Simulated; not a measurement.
# Band structure of CsSnBr₃, by element

CsSnBr₃ (space group Pm3̄m, No. 221), with a = 5.839 Å. Computed with r²SCAN (a plane-wave cutoff of 500 eV and 4 × 4 × 4 k-points). The size of the dots shows how much of each state lies on each element, as shares of the weight projected on atoms.

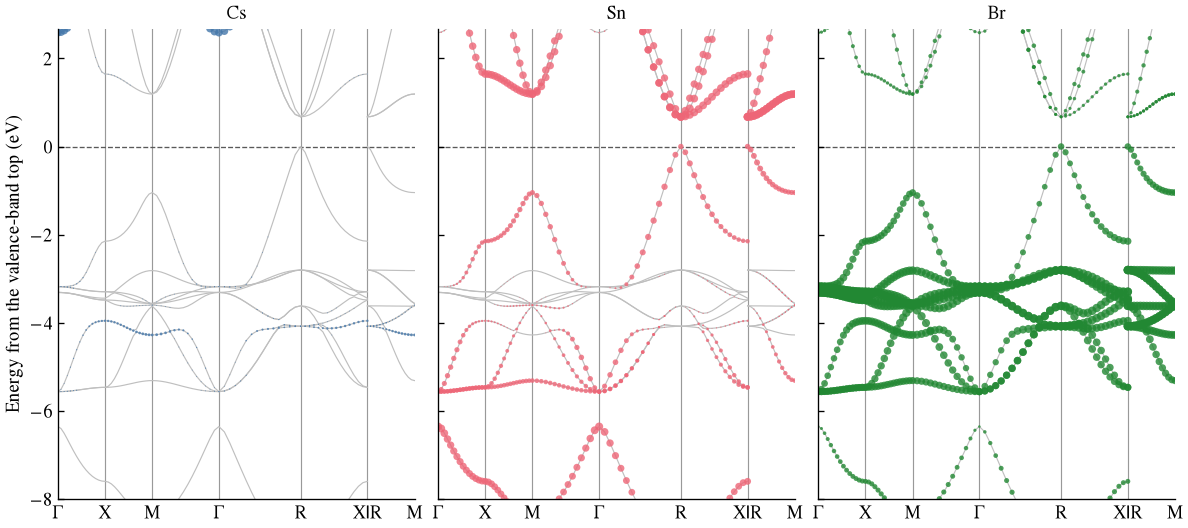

At the valence-band top, at R, 59 % of the weight lies on Br and 41 % on Sn. At the conduction-band bottom, at R, 89 % of the weight lies on Sn and 11 % on Br. Both band edges lie at R on this path. The smallest gap on the path, 0.67 eV, is a vertical one to within 0.01 eV. The run leaves out spin–orbit coupling, which for Sn splits and shifts bands noticeably.

Run time: 37 s on 2 threads of Arm Neoverse V2, shared host (SCF, bands and DOS, r2SCAN, CsSnBr3, 5 atoms, k-mesh 4×4×4, cutoff 500 eV, dense mesh 8×8×8).
